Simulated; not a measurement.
# B2GeH6Se: a spread of methods and bases

How do the results and run time of B2GeH6Se respond when the settings are drawn wide?

Program: an electronic-structure code, Gaussian basis. Level of theory: the settings change from run to run. These are calculated values, not measurements.

### 1 The geometry

The geometry comes from an earlier relaxation with PBE0-D4 in a triple-zeta def2 set; it is a stationary point, not always the lowest conformer.

10 atoms, charge 0, spin multiplicity 1.

Atoms are counted from 1 here; the program's logs count them from 0.

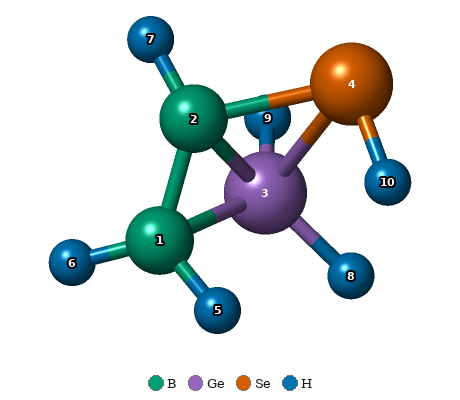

The structure; boron teal, germanium purple, selenium orange, hydrogen blue; atoms are numbered from 1 in the order of the file.

### 2 SPW92/def2-mTZVP

This run has multiplicity 3.

in.yaml

```yaml
crystal:
  periodic: [false, false, false]
  atoms:
    - {symbol: B, position_ang: [-0.679289, 1.209572, -0.092622]}
    - {symbol: B, position_ang: [-1.065966, -0.310274, -0.509981]}
    - {symbol: Ge, position_ang: [0.611091, -0.275120, 0.946928]}
    - {symbol: Se, position_ang: [0.435958, -1.519675, -1.253063]}
    - {symbol: H, position_ang: [0.276521, 1.775567, -0.569297]}
    - {symbol: H, position_ang: [-1.411183, 1.836131, 0.624211]}
    - {symbol: H, position_ang: [-1.916049, -1.055214, -0.114418]}
    - {symbol: H, position_ang: [2.079211, 0.165064, 0.860239]}
    - {symbol: H, position_ang: [0.499953, -1.420334, 1.973624]}
    - {symbol: H, position_ang: [1.252952, -0.456918, -1.862622]}
basis:
  gaussian: {orbitals: def2-mTZVP}
magnetization: {spin_polarized: true, initial_magnetization: 2}
hamiltonian: {xc: {name: SPW92}}
```

Run with:

```console
$ dft run in.yaml --threads 4 --pin off --events-out ev --progress --plain --max-ram 10444MiB
```

Output:

```text
Functional definition: SPW92
  name "SPW92"
  cite "Dirac, Proc. Camb. Phil. Soc. 26, 376 (1930) doi:10.1017/S0305004100016108"
  cite "Slater, Phys. Rev. 81, 385 (1951) doi:10.1103/PhysRev.81.385"
  cite "Perdew & Wang, Phys. Rev. B 45, 13244 (1992) doi:10.1103/PhysRevB.45.13244"
  exchange = slater_x
  correlation = pw_c
1325 factors; their error is unknown
mean field evaluation 1: about -123098.4807 eV, gradient 5.7e1 eV
mean field evaluation 2: about -122931.9078 eV, gradient 1.3e2 eV
mean field evaluation 4: about -123117.5049 eV, gradient 1.2e1 eV
mean field evaluation 8: about -123118.6359 eV, gradient 2.2e-1 eV
mean field evaluation 16: about -123118.5761 eV, gradient 2.3e-3 eV
mean field evaluation 32: about -123115.2131 eV, gradient 7.5e0 eV
mean field -123118.57612711 eV, -4524.5242199029 hartree, gradient 6.2e-5 eV, S^2 2.002701; 4 other end points of the search recorded, 0 dependent functions left out
reference -123118.57617004 eV, -4524.5242214807 hartree; 42, 40 occupied and 86, 88 virtual orbitals, 1325 factors
Total energy: -123118.57617004 eV, -4524.5242214807 hartree
```

Run time: 1.9 s. Hardware: 4 threads of Intel Xeon at 2.60GHz, shared host; peak memory 0.27 GiB.

⟨S²⟩ 2.003.

### 3 B97M-V/def2-TZVP

This run has a grid of angular degree 23, high accuracy.

Edit in.yaml of step 2 so:

```diff
@@ -14,4 +14,5 @@
 basis:
-  gaussian: {orbitals: def2-mTZVP}
-magnetization: {spin_polarized: true, initial_magnetization: 2}
-hamiltonian: {xc: {name: SPW92}}
+  gaussian: {orbitals: def2-TZVP, final_grid: {core_spheres: 8, valence_spheres: 7, degree: 23}}
+hamiltonian: {xc: {name: B97M-V}}
+accuracy: high
+output: {forces: true}
```

Same command.

Output:

```text
Functional definition: B97M-V
  name "B97M-V"
  cite "Mardirossian & Head-Gordon, J. Chem. Phys. 142, 074111 (2015) doi:10.1063/1.4907719"
  cite "Becke, J. Chem. Phys. 107, 8554 (1997) doi:10.1063/1.475007"
  cite "Vydrov & Van Voorhis, J. Chem. Phys. 133, 244103 (2010) doi:10.1063/1.3521275"
  # Of w^i u^j: cxij and so on, Table III.
  parameter cx00 = 1.000
  parameter cx01 = 1.308
  parameter cx02 = 1.901
  parameter cx10 = 0.416
  parameter cx11 = 3.070
  parameter css00 = 1.000
  parameter css02 = -1.855
  parameter css10 = -5.668
  parameter css32 = -20.497
  parameter css42 = -20.364
  parameter cos00 = 1.000
  parameter cos01 = 1.573
  parameter cos03 = -6.298
  parameter cos10 = 2.535
  parameter cos32 = -6.427
  parameter b = 6.0
  parameter c = 0.01
  gx(w, u) = cx00 + cx01*u + cx02*u^2 + (cx10 + cx11*u)*w
  gss(w, u) = css00 + css02*u^2 + css10*w + (css32*w^3 + css42*w^4)*u^2
  gos(w, u) = cos00 + cos01*u + cos03*u^3 + cos10*w + cos32*w^3*u^2
  exchange = spin_sum(e_x_unif_s*gx(b97_w, b97_u_x))
  correlation = spin_sum(e_c_pw_mod_same_spin*gss(b97_w, b97_u_same))
      + integral(e_c_pw_mod_opposite_spin*gos(b97_w_opposite, b97_u_opposite)) + vv10(b, c)
3411 factors; integrals over basis functions are off by at most 4.8e-9 eV
mean field evaluation 1: about -123286.7837 eV, gradient 5.5e1 eV
mean field evaluation 2: about -123221.5428 eV, gradient 1.3e2 eV
mean field evaluation 4: about -123295.9327 eV, gradient 9.5e0 eV
mean field evaluation 8: about -123296.2310 eV, gradient 2.3e-1 eV
mean field evaluation 16: about -123296.2311 eV, gradient 9.0e-5 eV
mean field -123296.23109812 eV, -4531.0529196688 hartree, gradient 5.4e-8 eV, S^2 0.000000; 0 other end points of the search recorded, 0 dependent functions left out
the calculation of the forces begins
reference -123296.23110448 eV, -4531.0529199026 hartree; 41, 41 occupied and 153, 153 virtual orbitals, 3411 factors
Total energy: -123296.23110448 eV, -4531.0529199026 hartree
Atom 0 at    -0.679289     1.209572    -0.092622 Å, force    -0.055111    -0.135223     0.031462 eV/Å
Atom 1 at    -1.065966    -0.310274    -0.509981 Å, force     0.082077     0.060676    -0.003607 eV/Å
Atom 2 at     0.611091    -0.275120     0.946928 Å, force    -0.078450     0.091236    -0.053559 eV/Å
Atom 3 at     0.435958    -1.519675    -1.253063 Å, force    -0.022370     0.064745    -0.042527 eV/Å
Atom 4 at     0.276521     1.775567    -0.569297 Å, force    -0.006893    -0.021025     0.025553 eV/Å
Atom 5 at    -1.411183     1.836131     0.624211 Å, force     0.038309    -0.001536    -0.038532 eV/Å
Atom 6 at    -1.916049    -1.055214    -0.114418 Å, force     0.047214     0.016574     0.023343 eV/Å
Atom 7 at     2.079211     0.165064     0.860239 Å, force     0.015279    -0.018453     0.013058 eV/Å
Atom 8 at     0.499953    -1.420334     1.973624 Å, force     0.005481    -0.016154     0.026916 eV/Å
Atom 9 at     1.252952    -0.456918    -1.862622 Å, force    -0.025535    -0.040841     0.017895 eV/Å
Dipole moment:     0.409382    -0.411903    -0.035667 e Å
```

It took 16 s on 4 threads of Intel Xeon at 2.60GHz, shared host; peak memory 0.93 GiB.

Largest force 0.149 eV/Å, dipole 2.79 D.

### 4 LC-wPBE/pcseg-2

This run has charge +1, multiplicity 2, density fitting with def2-universal-jkfit.

Edit in.yaml of step 3 so:

```diff
@@ -14,5 +14,6 @@
 basis:
-  gaussian: {orbitals: def2-TZVP, final_grid: {core_spheres: 8, valence_spheres: 7, degree: 23}}
-hamiltonian: {xc: {name: B97M-V}}
-accuracy: high
+  gaussian: {orbitals: pcseg-2, fitting: {mean_field: def2-universal-jkfit}}
+total_charge: 1
+magnetization: {spin_polarized: true, initial_magnetization: 1}
+hamiltonian: {xc: {name: LC-wPBE}}
 output: {forces: true}
```

The command is unchanged.

Output:

```text
Functional definition: LC-wPBE
  name "LC-wPBE"
  cite "Vydrov & Scuseria, J. Chem. Phys. 125, 234109 (2006) doi:10.1063/1.2409292"
  cite "Heyd & Scuseria, J. Chem. Phys. 120, 7274 (2004) doi:10.1063/1.1668634"
  cite "Ernzerhof & Perdew, J. Chem. Phys. 109, 3313 (1998) doi:10.1063/1.476928"
  cite "Perdew, Burke & Ernzerhof, Phys. Rev. Lett. 77, 3865 (1996) doi:10.1103/PhysRevLett.77.3865"
  parent pbe
  parameter omega = 0.4/bohr
  exchange = pbe_x_sr(omega) + exact_x_lr(omega)
  correlation = pbe_c
790 factors; integrals over basis functions are off by at most 1.2e0 eV
790 factors; integrals over basis functions are off by at most 2.3e-5 eV
mean field evaluation 1: about -123289.6485 eV, gradient 2.6e1 eV
mean field evaluation 2: about -123291.6231 eV, gradient 2.0e1 eV
mean field evaluation 4: about -123293.7586 eV, gradient 1.4e0 eV
mean field evaluation 8: about -123293.8378 eV, gradient 2.1e-1 eV
mean field evaluation 16: about -123293.8468 eV, gradient 4.7e-3 eV
mean field -123293.84681874 eV, -4530.9652990176 hartree, gradient 7.3e-5 eV, S^2 0.763800; 2 other end points of the search recorded, 0 dependent functions left out
the calculation of the forces begins
reference -123293.84681875 eV, -4530.9652990179 hartree; 41, 40 occupied and 189, 190 virtual orbitals, 790 factors
Total energy: -123293.84681875 eV, -4530.9652990179 hartree
Atom 0 at    -0.679289     1.209572    -0.092622 Å, force     0.455708     2.629975     0.920063 eV/Å
Atom 1 at    -1.065966    -0.310274    -0.509981 Å, force     0.552454    -3.129276    -0.005730 eV/Å
Atom 2 at     0.611091    -0.275120     0.946928 Å, force     1.223639    -1.432987    -0.459440 eV/Å
Atom 3 at     0.435958    -1.519675    -1.253063 Å, force    -0.611396     0.740294     0.142321 eV/Å
Atom 4 at     0.276521     1.775567    -0.569297 Å, force    -0.314717    -0.130180     0.020075 eV/Å
Atom 5 at    -1.411183     1.836131     0.624211 Å, force     0.008015    -0.167368    -0.400923 eV/Å
Atom 6 at    -1.916049    -1.055214    -0.114418 Å, force    -0.124696     0.518111    -0.203010 eV/Å
Atom 7 at     2.079211     0.165064     0.860239 Å, force    -0.550098     0.448941    -0.034167 eV/Å
Atom 8 at     0.499953    -1.420334     1.973624 Å, force    -0.615156     0.582003    -0.104226 eV/Å
Atom 9 at     1.252952    -0.456918    -1.862622 Å, force    -0.023753    -0.059513     0.125037 eV/Å
Dipole moment:     0.070802     0.163505     0.145527 e Å
```

It took 7.5 s on 4 threads of Intel Xeon at 2.60GHz, shared host; peak memory 0.93 GiB.

Largest force 3.178 eV/Å, ⟨S²⟩ 0.764.

### 5 rPW86-PBE/aug-cc-pVTZ

Set apart from the defaults: charge -1, multiplicity 2, coordinates scaled by 1.05, density fitting with cc-pVTZ-jkfit.

in.yaml

```yaml
crystal:
  periodic: [false, false, false]
  atoms:
    - {symbol: B, position_ang: [-0.713254, 1.270050, -0.097253]}
    - {symbol: B, position_ang: [-1.119265, -0.325788, -0.535480]}
    - {symbol: Ge, position_ang: [0.641646, -0.288876, 0.994274]}
    - {symbol: Se, position_ang: [0.457756, -1.595658, -1.315716]}
    - {symbol: H, position_ang: [0.290347, 1.864346, -0.597762]}
    - {symbol: H, position_ang: [-1.481742, 1.927937, 0.655422]}
    - {symbol: H, position_ang: [-2.011851, -1.107974, -0.120139]}
    - {symbol: H, position_ang: [2.183172, 0.173317, 0.903251]}
    - {symbol: H, position_ang: [0.524951, -1.491351, 2.072306]}
    - {symbol: H, position_ang: [1.315600, -0.479764, -1.955753]}
basis:
  gaussian: {orbitals: aug-cc-pVTZ, fitting: {mean_field: cc-pVTZ-jkfit}}
total_charge: -1
magnetization: {spin_polarized: true, initial_magnetization: 1}
hamiltonian: {xc: {name: rPW86-PBE}}
output: {forces: true}
```

The command is unchanged.

Output:

```text
Functional definition: rPW86-PBE
  name "rPW86-PBE"
  cite "Murray, Lee & Langreth, J. Chem. Theory Comput. 5, 2754 (2009) doi:10.1021/ct900365q"
  cite "Perdew, Burke & Ernzerhof, Phys. Rev. Lett. 77, 3865 (1996) doi:10.1103/PhysRevLett.77.3865"
  parent pbe
  exchange = rpw86_x
  correlation = pbe_c
752 factors; integrals over basis functions are off by at most 7.4e-1 eV
mean field evaluation 1: about -123354.1560 eV, gradient 5.1e1 eV
mean field evaluation 2: about -123187.3259 eV, gradient 1.2e2 eV
mean field evaluation 4: about -123367.8732 eV, gradient 1.6e1 eV
mean field evaluation 8: about -123369.5591 eV, gradient 2.6e-1 eV
mean field evaluation 16: about -123369.5588 eV, gradient 2.0e-3 eV
mean field evaluation 32: about -123368.3069 eV, gradient 5.7e0 eV
mean field evaluation 64: about -123369.3386 eV, gradient 3.6e0 eV
mean field -123369.55880967 eV, -4533.7476633651 hartree, gradient 1.0e-5 eV, S^2 0.753783; 10 other end points of the search recorded, 0 dependent functions left out
the calculation of the forces begins
reference -123369.55898324 eV, -4533.7476697436 hartree; 42, 41 occupied and 306, 307 virtual orbitals, 752 factors
Total energy: -123369.55898324 eV, -4533.7476697436 hartree
Atom 0 at    -0.713254     1.270050    -0.097253 Å, force     0.153794    -0.434562     0.154268 eV/Å
Atom 1 at    -1.119265    -0.325788    -0.535480 Å, force     0.305881     0.119248     0.815796 eV/Å
Atom 2 at     0.641646    -0.288876     0.994274 Å, force    -0.370526     0.996202     1.682943 eV/Å
Atom 3 at     0.457756    -1.595658    -1.315716 Å, force     0.242902     0.362818    -1.196998 eV/Å
Atom 4 at     0.290347     1.864346    -0.597762 Å, force    -0.913769    -0.440068     0.383275 eV/Å
Atom 5 at    -1.481742     1.927937     0.655422 Å, force     0.621348    -0.490523    -0.691179 eV/Å
Atom 6 at    -2.011851    -1.107974    -0.120139 Å, force     0.764024     0.642818    -0.422454 eV/Å
Atom 7 at     2.183172     0.173317     0.903251 Å, force    -0.416138    -0.549732    -0.302102 eV/Å
Atom 8 at     0.524951    -1.491351     2.072306 Å, force     0.088303     0.415775    -0.575785 eV/Å
Atom 9 at     1.315600    -0.479764    -1.955753 Å, force    -0.475820    -0.621975     0.152236 eV/Å
Dipole moment:     0.325772    -0.635257    -0.104754 e Å
```

It took 35 s on 4 threads of Intel Xeon at 2.60GHz, shared host; peak memory 1.4 GiB.

Largest force 1.990 eV/Å, ⟨S²⟩ 0.754.

### 6 CAM-B3LYP/ANO-RCC-VTZP

This run has atoms shaken by 0.15 Å, finite nuclei, D4 dispersion.

in.yaml

```yaml
crystal:
  periodic: [false, false, false]
  atoms:
    - {symbol: B, position_ang: [-0.789523, 1.206166, -0.112210]}
    - {symbol: B, position_ang: [-1.422938, -0.474154, -0.475007]}
    - {symbol: Ge, position_ang: [0.500450, -0.263592, 1.184133]}
    - {symbol: Se, position_ang: [0.223018, -1.309699, -1.290545]}
    - {symbol: H, position_ang: [0.368859, 1.896783, -0.362969]}
    - {symbol: H, position_ang: [-1.524645, 1.750173, 0.504114]}
    - {symbol: H, position_ang: [-1.942562, -1.071615, -0.231104]}
    - {symbol: H, position_ang: [1.900980, 0.121843, 0.996557]}
    - {symbol: H, position_ang: [0.684056, -1.513530, 2.055496]}
    - {symbol: H, position_ang: [1.663225, -0.370889, -1.545275]}
basis:
  gaussian: {orbitals: ANO-RCC-VTZP, nuclear_model: gaussian}
hamiltonian: {xc: {name: CAM-B3LYP}, dispersion: d4}
```

Same command.

Output:

```text
Functional definition: CAM-B3LYP
  name "CAM-B3LYP"
  cite "Yanai, Tew & Handy, Chem. Phys. Lett. 393, 51 (2004) doi:10.1016/j.cplett.2004.06.011"
  cite "Iikura, Tsuneda, Yanai & Hirao, J. Chem. Phys. 115, 3540 (2001) doi:10.1063/1.1383587"
  cite "Becke, Phys. Rev. A 38, 3098 (1988) doi:10.1103/PhysRevA.38.3098"
  cite "Lee, Yang & Parr, Phys. Rev. B 37, 785 (1988) doi:10.1103/PhysRevB.37.785"
  cite "Vosko, Wilk & Nusair, Can. J. Phys. 58, 1200 (1980) doi:10.1139/p80-159"
  parameter alpha = 0.19
  parameter beta = 0.46
  parameter omega = 0.33/bohr
  parameter ac = 0.81
  # Exact exchange under (alpha + beta erf(omega r))/r, Becke's under what is left of 1/r.
  exchange = (1 - alpha - beta)*b88_x + beta*b88_x_sr(omega) + alpha*exact_x + beta*exact_x_lr(omega)
  correlation = (1 - ac)*vwn5_c + ac*lyp_c
1858 factors; their error is unknown
473 factors; integrals over basis functions are off by at most 2.1e-5 eV
mean field evaluation 1: about -124679.8884 eV, gradient 3.4e1 eV
mean field evaluation 2: about -124680.1353 eV, gradient 3.6e1 eV
mean field evaluation 4: about -124683.1725 eV, gradient 2.3e0 eV
mean field evaluation 8: about -124683.1843 eV, gradient 6.1e-2 eV
mean field evaluation 16: about -124683.4868 eV, gradient 2.6e-4 eV
mean field -124683.48676777 eV, -4582.0336252128 hartree, gradient 3.1e-5 eV, S^2 0.000000; 0 other end points of the search recorded, 0 dependent functions left out
reference -124683.48693119 eV, -4582.0336312183 hartree; 41, 41 occupied and 189, 189 virtual orbitals, 1858 factors
Total energy: -124683.72122426 eV, -4582.0422413299 hartree
Relativity: scalar
```

Wall time 8.5 s (4 threads of Intel Xeon at 2.60GHz, shared host); peak memory 0.97 GiB.

### 7 B3LYP5/cc-pVDZ

Set apart from the defaults: finite nuclei, a point charge of 2.00 e beside it, the search for lower states set to full.

in.yaml

```yaml
crystal:
  periodic: [false, false, false]
  atoms:
    - {symbol: B, position_ang: [-0.679289, 1.209572, -0.092622]}
    - {symbol: B, position_ang: [-1.065966, -0.310274, -0.509981]}
    - {symbol: Ge, position_ang: [0.611091, -0.275120, 0.946928]}
    - {symbol: Se, position_ang: [0.435958, -1.519675, -1.253063]}
    - {symbol: H, position_ang: [0.276521, 1.775567, -0.569297]}
    - {symbol: H, position_ang: [-1.411183, 1.836131, 0.624211]}
    - {symbol: H, position_ang: [-1.916049, -1.055214, -0.114418]}
    - {symbol: H, position_ang: [2.079211, 0.165064, 0.860239]}
    - {symbol: H, position_ang: [0.499953, -1.420334, 1.973624]}
    - {symbol: H, position_ang: [1.252952, -0.456918, -1.862622]}
basis:
  gaussian: {orbitals: cc-pVDZ, nuclear_model: gaussian, point_charges: [{charge: 2.00, position_ang: [4.894, 0.909, -0.780]}]}
hamiltonian: {xc: {name: B3LYP5}}
scf: {lower_state_search: full}
output: {forces: true}
```

Same command.

Output:

```text
Functional definition: B3LYP5
  name "B3LYP5"
  cite "Stephens, Devlin, Chabalowski & Frisch, J. Phys. Chem. 98, 11623 (1994) doi:10.1021/j100096a001"
  cite "Becke, Phys. Rev. A 38, 3098 (1988) doi:10.1103/PhysRevA.38.3098"
  cite "Lee, Yang & Parr, Phys. Rev. B 37, 785 (1988) doi:10.1103/PhysRevB.37.785"
  cite "Vosko, Wilk & Nusair, Can. J. Phys. 58, 1200 (1980) doi:10.1139/p80-159"
  parameter a0 = 0.2
  parameter ax = 0.72
  parameter ac = 0.81
  exchange = (1 - a0 - ax)*slater_x + ax*b88_x + a0*exact_x
  correlation = (1 - ac)*vwn5_c + ac*lyp_c
1175 factors; integrals over basis functions are off by at most 8.2e-4 eV
mean field evaluation 1: about -123303.9398 eV, gradient 3.8e1 eV
mean field evaluation 2: about -123304.0220 eV, gradient 3.8e1 eV
mean field evaluation 4: about -123308.9308 eV, gradient 7.6e0 eV
mean field evaluation 8: about -123309.1533 eV, gradient 3.3e-1 eV
mean field evaluation 16: about -123309.1537 eV, gradient 7.9e-5 eV
mean field -123309.15366293 eV, -4531.5278151663 hartree, gradient 7.9e-5 eV, S^2 0.000000; 0 other end points of the search recorded, 0 dependent functions left out
the calculation of the forces begins
reference -123309.15391713 eV, -4531.5278245081 hartree; 41, 41 occupied and 71, 71 virtual orbitals, 1175 factors
Total energy: -123309.15391713 eV, -4531.5278245081 hartree
Atom 0 at    -0.679289     1.209572    -0.092622 Å, force    -0.136483     0.243631     0.027885 eV/Å
Atom 1 at    -1.065966    -0.310274    -0.509981 Å, force    -0.530371     0.157699    -0.305122 eV/Å
Atom 2 at     0.611091    -0.275120     0.946928 Å, force    -0.836377    -0.031803     0.920264 eV/Å
Atom 3 at     0.435958    -1.519675    -1.253063 Å, force     0.052684    -0.799491    -0.346855 eV/Å
Atom 4 at     0.276521     1.775567    -0.569297 Å, force     0.292819     0.165683    -0.221071 eV/Å
Atom 5 at    -1.411183     1.836131     0.624211 Å, force    -0.012486     0.052383     0.059576 eV/Å
Atom 6 at    -1.916049    -1.055214    -0.114418 Å, force    -0.011051    -0.118028     0.043180 eV/Å
Atom 7 at     2.079211     0.165064     0.860239 Å, force     1.128456     0.144878    -0.266238 eV/Å
Atom 8 at     0.499953    -1.420334     1.973624 Å, force     0.297495    -0.086650     0.070332 eV/Å
Atom 9 at     1.252952    -0.456918    -1.862622 Å, force     0.121098     0.288377    -0.222483 eV/Å
Dipole moment:    -0.459014    -0.620099     0.020010 e Å
```

It took 2.3 s on 4 threads of Intel Xeon at 2.60GHz, shared host; peak memory 0.31 GiB.

Largest force 1.244 eV/Å, dipole 3.71 D.

(Continued in part 2 of 2.)
